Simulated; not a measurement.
**Geometry relaxation of Ge (part 1 of 2)**

System: Ge (P1, 8 atoms in the cell).
Method: DFT PBEsol, scalar-relativistic, plane waves, PAW, no spin polarisation.

The structure derives from a Materials Project entry. It belongs to a series of runs on one base structure; here: all atoms moved at random, sigma 0.1 A a component, cell strained at random, sigma 0.06; relaxed back. Figures and captions count atoms from 1; the log counts them from 0 in places.

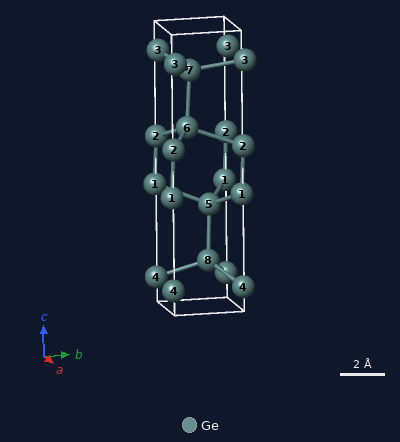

Figure 1. The starting structure (ball-and-stick view of the cell of the calculation, seen slightly off an axis; atoms are numbered from 1 in the order of the input). An atom can appear more than once, as a periodic image. Near neighbours in the periodic cell (some may lie outside the picture): Ge has 4 Ge at 2.21 to 2.77 Å.

**Input file**
```yaml
crystal:
  lattice:
    - [3.7522021543, 0.102262297, -0.0995529512]
    - [-1.7875393301, 3.6012668047, -0.0667142607]
    - [-0.3268168637, -0.4415817107, 12.9867337737]
  atoms:
    - { symbol: Ge, position: [-0.0475011014, -0.0051047858, 0.4163357979] }
    - { symbol: Ge, position: [0.0101778874, 0.0107562565, 0.590249859] }
    - { symbol: Ge, position: [0.0353937039, 0.0423833916, 0.8963092607] }
    - { symbol: Ge, position: [-0.001119318, -0.0100980411, 0.0878781745] }
    - { symbol: Ge, position: [0.3370076408, 0.6792437888, 0.3540499021] }
    - { symbol: Ge, position: [0.6509699149, 0.2961432373, 0.6479366701] }
    - { symbol: Ge, position: [0.6680378779, 0.3346938044, 0.8525933452] }
    - { symbol: Ge, position: [0.3470333944, 0.6519823483, 0.1546469906] }
basis:
  ecutwfc: 420
kpoints:
  mp_grid: { grid: [12, 12, 4] }
hamiltonian:
  xc: pbesol
scf:
  occupations: { method: gaussian, width: 0.15 }
output:
  forces: true
  stress: true
  eigenvalues: true
relax:
  adjacent_minimum: "off"
  f_tol: 0.01
  max_steps: 80
  cell: { stress_tol: 0.1 }
```

Hardware: 2 threads of AMD EPYC (Zen 5), 32 GiB of memory available, shared host.

Launched with:
```bash
dft run input.yaml --threads 2 --pin off --max-ram 5120MiB --backend cpu --events-out ev --progress --plain --runs-dir out
```

**What the program printed**
```
Engine: dft, x86_64-unknown-linux-gnu
Pseudopotentials: kind: paw
Pseudopotential: Ge, paw, valence charge 14, recommended cutoff 420 eV (normal), Ge.paw
Functional definition: PBEsol
  exchange = pbesol_x
  correlation = pbesol_c
Crystal: 8 atoms, lattice volume = 177.555 Å³
Basis set: ecut = 420 eV, 3469 PW (Γ), exchange–correlation on 54×54×180 points (8 copies of the dense FFT grid, shifted against one another)
Bands: 68, of which v1, the nominal top of the filled ones, is band 56 counted from 1 (55 counted from 0)
Symmetry: 1 space group operations
Space group: P1 (ITA 1), of the structure as read, at distance tolerance 5.6e-5 Å
k-points: 292 of 576 (time reversal used)
Non-local potential: Ge, projectors of the file, l = 0: 2, l = 1: 2, l = 2: 3, l = 3: 1
PAW form: soft (Blöchl's): semilocal exchange-correlation on the pseudo side does not see the compensation charge
PAW frozen core: Ge, regenerated for the run's functional, and the local potential with it (the file was generated under x = pbe(κ = 0.804, μ = 0.2195149727645171), c = pbe(β = 0.06672455060314922))
PAW one-centre angular grid: Ge, 590 points (default); XC on 64 Gauss nodes
Initial density: superposition of atomic densities (neutral atoms: chi_scale 0, normalization atom), corrected by the library's trained network
Initial wavefunctions: pseudopotential atomic-orbital guess
Functional: x = pbesol(κ = 0.804, μ = 0.12345679012345678), c = pbesol(β = 0.046)
SCF iter   1: F=—  HF=-34025.787579 eV  |F-HF|=—  |Δ(HF+E_count)|=         —  Δρ=2.13e-3  dr2=1.80e-2  ethr=1.77e-3  ⟨swp⟩=5.7  Hψ=70779  notcnv=0
preconditioner: auto → LDOS  [metal: Δε(μ)=0.007 eV  Ē_g=22.610 eV  σ=0.150 eV  W_gap=0.03  n_scr=54 (ndim 8)  ℏωp=29.5 eV  f_vac=0.057  D(μ)=0.99/eV (n_scr^D=4)  β→1.0]
SCF iter   2: F=—  HF=-34025.779741 eV  |F-HF|=—  |Δ(HF+E_count)|=   7.84e-3  Δρ=8.08e-4  dr2=1.21e-2  ethr=1.61e-5  ⟨swp⟩=2.0  Hψ=39322  notcnv=0  defer=1
SCF iter   3: F=—  HF=-34025.778336 eV  |F-HF|=—  |Δ(HF+E_count)|=   1.40e-3  Δρ=4.10e-4  dr2=1.37e-3  ethr=1.08e-5  ⟨swp⟩=3.0  Hψ=34985  notcnv=0  defer=1
SCF iter   4: F=—  HF=-34025.778145 eV  |F-HF|=—  |Δ(HF+E_count)|=   1.92e-4  Δρ=7.95e-5  dr2=1.85e-5  ethr=1.22e-6  ⟨swp⟩=2.9  Hψ=34391  notcnv=0  defer=1
SCF iter   5: F=—  HF=-34025.778132 eV  |F-HF|=—  |Δ(HF+E_count)|=   1.27e-5  Δρ=1.87e-5  dr2=1.93e-6  ethr=1.65e-8  ⟨swp⟩=2.1  Hψ=30948  notcnv=0  defer=1
SCF iter   6: F=—  HF=-34025.778132 eV  |F-HF|=—  |Δ(HF+E_count)|=   1.58e-7  Δρ=9.02e-6  dr2=5.86e-7  ethr=1.72e-9  ⟨swp⟩=2.0  Hψ=34300  notcnv=0  defer=1
SCF iter   7: F=-34025.778132 eV  HF=-34025.778132 eV  |F-HF|=6.70e-8  |Δ(HF+E_count)|=   9.82e-8  Δρ=3.84e-6  dr2=7.44e-8  ethr=8.93e-11  ⟨swp⟩=7.4  Hψ=77845  notcnv=0
SCF 1 converged in 7 iterations: F = -34025.778132 eV  dr2 = 7.44e-8
  greatest PAW one-centre occupation: 0.998 electrons in one spin orbital (limit 2), on the Ge atom at site 1 (counted from 0), in its partial waves of l = 2
relax step   1: F+E_penalty+E_count = -34025.77813159 eV  Δ(F+E_penalty+E_count) = +0.000e0 eV  max|allowed force component| = 2.564e0 eV/Å  Δτ_max = 0.0000 Å  P = +5.952 GPa  Ω = 177.555 Å³  (7 SCF iters, dr2 threshold 1.00e-7 eV, accepted)
Crystal: 8 atoms, lattice volume = 177.140 Å³
Basis set: ecut = 420 eV, 3497 PW (Γ), exchange–correlation on 54×54×180 points (8 copies of the dense FFT grid, shifted against one another)
Initial density: handed on by an earlier stage of this run
Initial wavefunctions: those handed on with the density
iter 1 solved again at ethr=1.05e-4 eV; its pass at ethr=3.10e-3 eV (dr2=1.18e-1 eV) is discarded
SCF iter   1: F=—  HF=-34027.655829 eV  |F-HF|=—  |Δ(HF+E_count)|=         —  Δρ=9.11e-3  dr2=1.18e-1  ethr=1.05e-4  ⟨swp⟩=1.0  Hψ=106541  notcnv=0
preconditioner: auto → LDOS  [metal: Δε(μ)=0.039 eV  Ē_g=22.684 eV  σ=0.150 eV  W_gap=0.14  n_scr=52 (ndim 8)  ℏωp=29.5 eV  f_vac=0.049  D(μ)=0.40/eV (n_scr^D=2)  β→1.0]
SCF iter   2: F=—  HF=-34027.693485 eV  |F-HF|=—  |Δ(HF+E_count)|=   3.77e-2  Δρ=4.99e-3  dr2=2.64e-1  ethr=1.05e-4  ⟨swp⟩=2.8  Hψ=40399  notcnv=0
SCF iter   3: F=—  HF=-34027.639855 eV  |F-HF|=—  |Δ(HF+E_count)|=   5.36e-2  Δρ=1.65e-3  dr2=2.26e-2  ethr=1.05e-4  ⟨swp⟩=3.2  Hψ=43221  notcnv=0  defer=51
SCF iter   4: F=—  HF=-34027.635621 eV  |F-HF|=—  |Δ(HF+E_count)|=   4.23e-3  Δρ=3.94e-4  dr2=4.06e-4  ethr=2.02e-5  ⟨swp⟩=2.0  Hψ=22876  notcnv=0  defer=51
SCF iter   5: F=—  HF=-34027.635593 eV  |F-HF|=—  |Δ(HF+E_count)|=   2.84e-5  Δρ=1.01e-4  dr2=9.87e-5  ethr=3.63e-7  ⟨swp⟩=3.0  Hψ=35912  notcnv=0  defer=51
SCF iter   6: F=—  HF=-34027.635582 eV  |F-HF|=—  |Δ(HF+E_count)|=   1.06e-5  Δρ=3.67e-5  dr2=3.37e-6  ethr=8.82e-8  ⟨swp⟩=2.0  Hψ=20870  notcnv=0  defer=51
SCF iter   7: F=-34027.635583 eV  HF=-34027.635583 eV  |F-HF|=7.63e-8  |Δ(HF+E_count)|=   5.20e-7  Δρ=9.83e-6  dr2=1.93e-7  ethr=7.14e-10  ⟨swp⟩=7.1  Hψ=77702  notcnv=0
SCF 2 converged in 7 iterations: F = -34027.635583 eV  dr2 = 1.93e-7
relax step   2: F+E_penalty+E_count = -34027.63558256 eV  Δ(F+E_penalty+E_count) = -1.857e0 eV  max|allowed force component| = 8.767e-1 eV/Å  Δτ_max = 0.1280 Å  P = +2.499 GPa  Ω = 177.140 Å³  energy of the carried Pulay correction = +6.952e-5 eV  (7 SCF iters, dr2 threshold 8.00e-7 eV, accepted)
Crystal: 8 atoms, lattice volume = 180.127 Å³
Basis set: ecut = 420 eV, 3557 PW (Γ), exchange–correlation on 54×54×180 points (8 copies of the dense FFT grid, shifted against one another)
iter 1 solved again at ethr=4.89e-5 eV; its pass at ethr=3.10e-3 eV (dr2=5.47e-2 eV) is discarded
SCF iter   1: F=—  HF=-34027.911592 eV  |F-HF|=—  |Δ(HF+E_count)|=         —  Δρ=7.17e-3  dr2=5.61e-2  ethr=4.89e-5  ⟨swp⟩=1.0  Hψ=103506  notcnv=0
preconditioner: auto → Kerker (q_TF=auto, 2.521 Å⁻¹)  [metal: Δε(μ)=0.017 eV  Ē_g=22.599 eV  σ=0.150 eV  W_gap=0.06  n_scr=52 (ndim 8)  ℏωp=29.3 eV  f_vac=0.062  D(μ)=0.23/eV (n_scr^D=0)]
SCF iter   2: F=—  HF=-34027.906108 eV  |F-HF|=—  |Δ(HF+E_count)|=   5.48e-3  Δρ=4.24e-3  dr2=2.50e-2  ethr=4.89e-5  ⟨swp⟩=1.0  Hψ=19856  notcnv=0
preconditioner: auto → LDOS  [metal: Δε(μ)=0.017 eV  Ē_g=22.595 eV  σ=0.150 eV  W_gap=0.06  n_scr=52 (ndim 8)  ℏωp=29.3 eV  f_vac=0.062  D(μ)=0.23/eV (n_scr^D=2)  β→1.0]
SCF iter   3: F=—  HF=-34027.903715 eV  |F-HF|=—  |Δ(HF+E_count)|=   2.39e-3  Δρ=8.28e-4  dr2=1.67e-2  ethr=2.23e-5  ⟨swp⟩=2.0  Hψ=24502  notcnv=0
SCF iter   4: F=—  HF=-34027.901535 eV  |F-HF|=—  |Δ(HF+E_count)|=   2.18e-3  Δρ=3.36e-4  dr2=2.10e-3  ethr=1.49e-5  ⟨swp⟩=2.0  Hψ=21112  notcnv=0
SCF iter   5: F=—  HF=-34027.901261 eV  |F-HF|=—  |Δ(HF+E_count)|=   2.74e-4  Δρ=8.53e-5  dr2=3.24e-5  ethr=1.87e-6  ⟨swp⟩=1.7  Hψ=20664  notcnv=0
SCF iter   6: F=—  HF=-34027.901163 eV  |F-HF|=—  |Δ(HF+E_count)|=   9.81e-5  Δρ=2.53e-5  dr2=4.77e-6  ethr=2.90e-8  ⟨swp⟩=2.9  Hψ=36098  notcnv=0
SCF iter   7: F=—  HF=-34027.901163 eV  |F-HF|=—  |Δ(HF+E_count)|=   1.74e-7  Δρ=1.33e-5  dr2=1.93e-6  ethr=7.14e-10  ⟨swp⟩=6.6  Hψ=86827  notcnv=0
SCF iter   8: F=-34027.901163 eV  HF=-34027.901163 eV  |F-HF|=5.17e-9  |Δ(HF+E_count)|=   1.78e-7  Δρ=5.33e-6  dr2=3.66e-8  ethr=7.14e-10  ⟨swp⟩=5.1  Hψ=65775  notcnv=0
SCF 3 converged in 8 iterations: F = -34027.901163 eV  dr2 = 3.66e-8
  greatest PAW one-centre occupation: 0.998 electrons in one spin orbital (limit 2), on the Ge atom at site 0 (counted from 0), in its partial waves of l = 2
relax step   3: F+E_penalty+E_count = -34027.90116297 eV  Δ(F+E_penalty+E_count) = -2.656e-1 eV  max|allowed force component| = 2.600e-2 eV/Å  Δτ_max = 0.1332 Å  P = +0.862 GPa  Ω = 180.127 Å³  energy of the carried Pulay correction = -4.264e-4 eV  (8 SCF iters, dr2 threshold 8.00e-7 eV, accepted)
Crystal: 8 atoms, lattice volume = 182.198 Å³
Basis set: ecut = 420 eV, 3575 PW (Γ), exchange–correlation on 54×54×180 points (8 copies of the dense FFT grid, shifted against one another)
iter 1 solved again at ethr=2.07e-6 eV; its pass at ethr=3.10e-3 eV (dr2=2.32e-3 eV) is discarded
SCF iter   1: F=—  HF=-34027.915814 eV  |F-HF|=—  |Δ(HF+E_count)|=         —  Δρ=1.49e-3  dr2=2.45e-3  ethr=2.07e-6  ⟨swp⟩=2.2  Hψ=98501  notcnv=0
preconditioner: auto → Kerker (q_TF=auto, 2.516 Å⁻¹)  [metal: Δε(μ)=0.038 eV  Ē_g=22.551 eV  σ=0.150 eV  W_gap=0.14  n_scr=52 (ndim 8)  ℏωp=29.1 eV  f_vac=0.065  D(μ)=0.23/eV (n_scr^D=0)]
SCF iter   2: F=—  HF=-34027.915601 eV  |F-HF|=—  |Δ(HF+E_count)|=   2.13e-4  Δρ=8.98e-4  dr2=1.10e-3  ethr=2.07e-6  ⟨swp⟩=1.0  Hψ=19856  notcnv=0
SCF iter   3: F=—  HF=-34027.915406 eV  |F-HF|=—  |Δ(HF+E_count)|=   1.95e-4  Δρ=1.32e-4  dr2=4.04e-5  ethr=9.81e-7  ⟨swp⟩=2.0  Hψ=24170  notcnv=0
SCF iter   4: F=—  HF=-34027.915293 eV  |F-HF|=—  |Δ(HF+E_count)|=   1.13e-4  Δρ=4.10e-5  dr2=5.60e-6  ethr=3.60e-8  ⟨swp⟩=3.0  Hψ=36533  notcnv=0
SCF iter   5: F=—  HF=-34027.915296 eV  |F-HF|=—  |Δ(HF+E_count)|=   3.05e-6  Δρ=2.41e-5  dr2=1.25e-6  ethr=7.14e-10  ⟨swp⟩=6.3  Hψ=86836  notcnv=0
SCF iter   6: F=-34027.915296 eV  HF=-34027.915296 eV  |F-HF|=4.12e-8  |Δ(HF+E_count)|=   6.37e-7  Δρ=7.85e-6  dr2=2.56e-7  ethr=7.14e-10  ⟨swp⟩=5.0  Hψ=81369  notcnv=0
SCF 4 converged in 6 iterations: F = -34027.915296 eV  dr2 = 2.56e-7
relax step   4: F+E_penalty+E_count = -34027.91529565 eV  Δ(F+E_penalty+E_count) = -1.413e-2 eV  max|allowed force component| = 6.544e-3 eV/Å  Δτ_max = 0.0207 Å  P = +0.076 GPa  Ω = 182.198 Å³  energy of the carried Pulay correction = -7.654e-4 eV  (6 SCF iters, dr2 threshold 8.00e-7 eV, accepted)
Crystal: 8 atoms, lattice volume = 182.404 Å³
Basis set: ecut = 420 eV, 3583 PW (Γ), exchange–correlation on 54×54×180 points (8 copies of the dense FFT grid, shifted against one another)
iter 1 solved again at ethr=6.06e-8 eV; its pass at ethr=3.10e-3 eV (dr2=6.79e-5 eV) is discarded
SCF iter   1: F=—  HF=-34027.915534 eV  |F-HF|=—  |Δ(HF+E_count)|=         —  Δρ=2.91e-4  dr2=6.74e-5  ethr=6.06e-8  ⟨swp⟩=2.8  Hψ=83765  notcnv=0
preconditioner: auto → Kerker (q_TF=auto, 2.515 Å⁻¹)  [metal: Δε(μ)=0.039 eV  Ē_g=22.548 eV  σ=0.150 eV  W_gap=0.15  n_scr=52 (ndim 8)  ℏωp=29.1 eV  f_vac=0.063  D(μ)=0.23/eV (n_scr^D=0)]
SCF iter   2: F=—  HF=-34027.915405 eV  |F-HF|=—  |Δ(HF+E_count)|=   1.28e-4  Δρ=1.70e-4  dr2=2.75e-5  ethr=6.02e-8  ⟨swp⟩=1.0  Hψ=19856  notcnv=0
SCF iter   3: F=—  HF=-34027.915399 eV  |F-HF|=—  |Δ(HF+E_count)|=   6.75e-6  Δρ=2.08e-5  dr2=7.81e-7  ethr=2.46e-8  ⟨swp⟩=2.3  Hψ=23653  notcnv=0
SCF iter   4: F=—  HF=-34027.915399 eV  |F-HF|=—  |Δ(HF+E_count)|=   1.29e-7  Δρ=9.79e-6  dr2=2.08e-7  ethr=6.97e-10  ⟨swp⟩=2.0  Hψ=36213  notcnv=0
SCF iter   5: F=—  HF=-34027.915399 eV  |F-HF|=—  |Δ(HF+E_count)|=   2.25e-8  Δρ=4.25e-6  dr2=6.03e-8  ethr=1.86e-10  ⟨swp⟩=2.0  Hψ=34921  notcnv=0
SCF iter   6: F=-34027.915399 eV  HF=-34027.915399 eV  |F-HF|=1.96e-10  |Δ(HF+E_count)|=   2.85e-8  Δρ=1.18e-6  dr2=5.01e-9  ethr=3.82e-11  ⟨swp⟩=4.0  Hψ=58576  notcnv=0
SCF 5 converged in 6 iterations: F = -34027.915399 eV  dr2 = 5.01e-9
relax step   5: F+E_penalty+E_count = -34027.91539866 eV  Δ(F+E_penalty+E_count) = -1.030e-4 eV  max|allowed force component| = 1.104e-3 eV/Å  Δτ_max = 0.0042 Å  P = -0.002 GPa  Ω = 182.404 Å³  energy of the carried Pulay correction = -7.990e-4 eV  (6 SCF iters, dr2 threshold 4.28e-8 eV, accepted)
Initial wavefunctions: pseudopotential atomic-orbital guess (no wavefunctions were taken with the density)
iter 1 solved again at ethr=6.97e-7 eV; its pass at ethr=3.10e-3 eV (dr2=7.80e-4 eV) is discarded
SCF iter   1: F=—  HF=-34027.853963 eV  |F-HF|=—  |Δ(HF+E_count)|=         —  Δρ=2.18e-3  dr2=3.54e-4  ethr=6.97e-7  ⟨swp⟩=2.0  Hψ=105561  notcnv=0
preconditioner: auto → Kerker (q_TF=auto, 2.515 Å⁻¹)  [metal: Δε(μ)=0.031 eV  Ē_g=22.559 eV  σ=0.150 eV  W_gap=0.12  n_scr=52 (ndim 8)  ℏωp=29.1 eV  f_vac=0.062  D(μ)=0.22/eV (n_scr^D=0)]
SCF iter   2: F=—  HF=-34027.903605 eV  |F-HF|=—  |Δ(HF+E_count)|=   4.96e-2  Δρ=1.10e-3  dr2=5.05e-5  ethr=3.16e-7  ⟨swp⟩=2.1  Hψ=24624  notcnv=0
SCF iter   3: F=—  HF=-34027.918240 eV  |F-HF|=—  |Δ(HF+E_count)|=   1.46e-2  Δρ=2.48e-4  dr2=8.92e-6  ethr=4.51e-8  ⟨swp⟩=3.8  Hψ=40728  notcnv=0
SCF iter   4: F=—  HF=-34027.918914 eV  |F-HF|=—  |Δ(HF+E_count)|=   6.73e-4  Δρ=5.71e-5  dr2=3.99e-6  ethr=7.96e-9  ⟨swp⟩=2.0  Hψ=36018  notcnv=0
SCF iter   5: F=—  HF=-34027.918937 eV  |F-HF|=—  |Δ(HF+E_count)|=   2.38e-5  Δρ=1.67e-5  dr2=1.20e-6  ethr=3.56e-9  ⟨swp⟩=2.0  Hψ=35387  notcnv=0
SCF iter   6: F=—  HF=-34027.918938 eV  |F-HF|=—  |Δ(HF+E_count)|=   4.63e-7  Δρ=3.39e-6  dr2=3.88e-8  ethr=1.07e-9  ⟨swp⟩=2.0  Hψ=24557  notcnv=0
SCF iter   7: F=—  HF=-34027.918938 eV  |F-HF|=—  |Δ(HF+E_count)|=   4.23e-8  Δρ=1.83e-6  dr2=1.49e-8  ethr=3.46e-11  ⟨swp⟩=2.0  Hψ=24558  notcnv=0
SCF iter   8: F=—  HF=-34027.918938 eV  |F-HF|=—  |Δ(HF+E_count)|=  4.15e-10  Δρ=8.94e-7  dr2=3.59e-9  ethr=1.33e-11  ⟨swp⟩=2.1  Hψ=22061  notcnv=0
SCF iter   9: F=—  HF=-34027.918938 eV  |F-HF|=—  |Δ(HF+E_count)|=  1.75e-10  Δρ=3.55e-7  dr2=6.03e-10  ethr=3.21e-12  ⟨swp⟩=2.7  Hψ=35177  notcnv=0
SCF iter  10: F=-34027.918938 eV  HF=-34027.918938 eV  |F-HF|=3.64e-11  |Δ(HF+E_count)|=  7.28e-12  Δρ=7.88e-8  dr2=6.56e-11  ethr=1.00e-12  ⟨swp⟩=4.1  Hψ=58752  notcnv=0
SCF 6 converged in 10 iterations: F = -34027.918938 eV  dr2 = 6.56e-11
  greatest PAW one-centre occupation: 0.998 electrons in one spin orbital (limit 2), on the Ge atom at site 7 (counted from 0), in its partial waves of l = 2
relax step   6: F+E_penalty+E_count = -34027.91893786 eV  Δ(F+E_penalty+E_count) = -3.539e-3 eV  max|allowed force component| = 1.289e-3 eV/Å  Δτ_max = 0.0000 Å  P = +0.047 GPa  Ω = 182.404 Å³  stress off target by 1.17e-1 GPa  SCF on the basis re-selected at this cell (its energy is not comparable with the rows above)  (10 SCF iters)
basis re-selected at this cell: Δ(F+E_penalty+E_count) = -3.539e-3 eV, ΔP = +0.049 GPa vs the last step (what re-selecting the basis moved, of the pressure what is left beyond the Pulay correction that the steps carried, after the strain that the cell walked since its last selection, with what the two solves' SCF thresholds leave and, on support functions, any second-order correction that the steps lacked; it is no measure of the basis error at this ecutwfc). This SCF's stress stands 1.17e-1 GPa from its target on what of the cell is left free (relax.cell.stress_tol is 1.00e-1 GPa) and its largest allowed force component is 1.29e-3 eV/Å (relax.f_tol is 1.00e-2 eV/Å): not within both, so this SCF does not close the relaxation
Crystal: 8 atoms, lattice volume = 182.527 Å³
iter 1 solved again at ethr=9.00e-9 eV; its pass at ethr=3.10e-3 eV (dr2=1.01e-5 eV) is discarded
SCF iter   1: F=—  HF=-34027.919117 eV  |F-HF|=—  |Δ(HF+E_count)|=         —  Δρ=9.93e-5  dr2=1.08e-5  ethr=9.00e-9  ⟨swp⟩=3.7  Hψ=100179  notcnv=0
preconditioner: auto → Kerker (q_TF=auto, 2.515 Å⁻¹)  [metal: Δε(μ)=0.047 eV  Ē_g=22.544 eV  σ=0.150 eV  W_gap=0.18  n_scr=52 (ndim 8)  ℏωp=29.1 eV  f_vac=0.061  D(μ)=0.23/eV (n_scr^D=0)]
SCF iter   2: F=—  HF=-34027.918989 eV  |F-HF|=—  |Δ(HF+E_count)|=   1.29e-4  Δρ=5.99e-5  dr2=4.79e-6  ethr=9.00e-9  ⟨swp⟩=1.0  Hψ=19856  notcnv=0
SCF iter   3: F=—  HF=-34027.918988 eV  |F-HF|=—  |Δ(HF+E_count)|=   8.91e-7  Δρ=8.40e-6  dr2=1.56e-7  ethr=4.28e-9  ⟨swp⟩=2.0  Hψ=24241  notcnv=0
SCF iter   4: F=-34027.918988 eV  HF=-34027.918988 eV  |F-HF|=2.07e-9  |Δ(HF+E_count)|=   4.01e-8  Δρ=2.65e-6  dr2=2.08e-8  ethr=3.05e-11  ⟨swp⟩=4.3  Hψ=64825  notcnv=0
SCF 7 converged in 4 iterations: F = -34027.918988 eV  dr2 = 2.08e-8
relax step   7: F+E_penalty+E_count = -34027.91898781 eV  Δ(F+E_penalty+E_count) = -4.996e-5 eV  max|allowed force component| = 1.565e-4 eV/Å  Δτ_max = 0.0012 Å  P = +0.002 GPa  Ω = 182.527 Å³  energy of the carried Pulay correction = -1.794e-5 eV  (4 SCF iters, dr2 threshold 3.41e-8 eV, accepted)
iter 1 solved again at ethr=3.33e-7 eV; its pass at ethr=3.10e-3 eV (dr2=3.73e-4 eV) is discarded
SCF iter   1: F=—  HF=-34027.918008 eV  |F-HF|=—  |Δ(HF+E_count)|=         —  Δρ=2.69e-4  dr2=2.77e-6  ethr=3.33e-7  ⟨swp⟩=2.0  Hψ=109755  notcnv=0
preconditioner: auto → Kerker (q_TF=auto, 2.515 Å⁻¹)  [metal: Δε(μ)=0.047 eV  Ē_g=22.545 eV  σ=0.150 eV  W_gap=0.18  n_scr=52 (ndim 8)  ℏωp=29.1 eV  f_vac=0.061  D(μ)=0.23/eV (n_scr^D=0)]
SCF iter   2: F=—  HF=-34027.918730 eV  |F-HF|=—  |Δ(HF+E_count)|=   7.22e-4  Δρ=1.37e-4  dr2=7.08e-7  ethr=2.47e-9  ⟨swp⟩=2.0  Hψ=24871  notcnv=0
SCF iter   3: F=—  HF=-34027.919002 eV  |F-HF|=—  |Δ(HF+E_count)|=   2.72e-4  Δρ=3.75e-6  dr2=1.25e-8  ethr=6.32e-10  ⟨swp⟩=2.0  Hψ=24281  notcnv=0
SCF iter   4: F=—  HF=-34027.919002 eV  |F-HF|=—  |Δ(HF+E_count)|=   1.47e-7  Δρ=1.29e-6  dr2=4.28e-9  ethr=1.11e-11  ⟨swp⟩=2.0  Hψ=36221  notcnv=0
SCF iter   5: F=—  HF=-34027.919002 eV  |F-HF|=—  |Δ(HF+E_count)|=   1.14e-9  Δρ=6.32e-7  dr2=1.73e-9  ethr=3.82e-12  ⟨swp⟩=2.0  Hψ=34847  notcnv=0
SCF iter   6: F=-34027.919002 eV  HF=-34027.919002 eV  |F-HF|=7.28e-12  |Δ(HF+E_count)|=   1.17e-9  Δρ=1.04e-7  dr2=5.67e-11  ethr=1.00e-12  ⟨swp⟩=2.3  Hψ=63463  notcnv=0
SCF 8 converged in 6 iterations: F = -34027.919002 eV  dr2 = 5.67e-11
  greatest PAW one-centre occupation: 0.998 electrons in one spin orbital (limit 2), on the Ge atom at site 5 (counted from 0), in its partial waves of l = 2
relax step   8: F+E_penalty+E_count = -34027.91900175 eV  Δ(F+E_penalty+E_count) = -1.394e-5 eV  max|allowed force component| = 1.569e-4 eV/Å  Δτ_max = 0.0000 Å  P = +0.002 GPa  Ω = 182.527 Å³  stress off target by 5.34e-3 GPa  SCF on the basis re-selected at this cell (its energy is not comparable with the rows above)  (6 SCF iters)
```

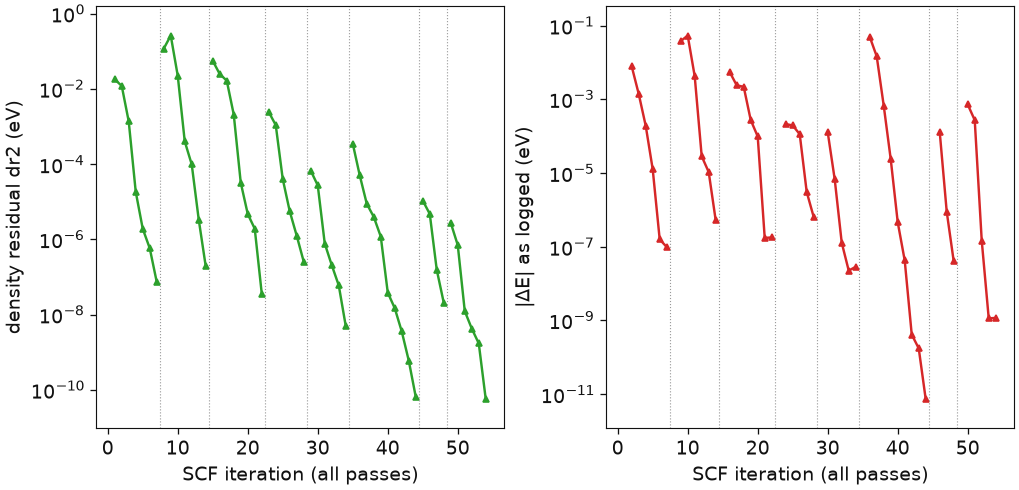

Figure 2. Convergence of the self-consistent field: density residual dr2 and size of the energy change against the SCF iteration. The dotted lines part the SCF passes of the relaxation: geometry steps, rejected trials and re-solves on a re-selected basis. The 8 passes take 4 to 10 iterations each, 54 in all.

The PBEsol cell relaxation behind this (8 atoms in its input) took 6.8 min of wall time on 2 threads of AMD EPYC 9R45 (Zen 5). The machine was shared, and the program was a development build.
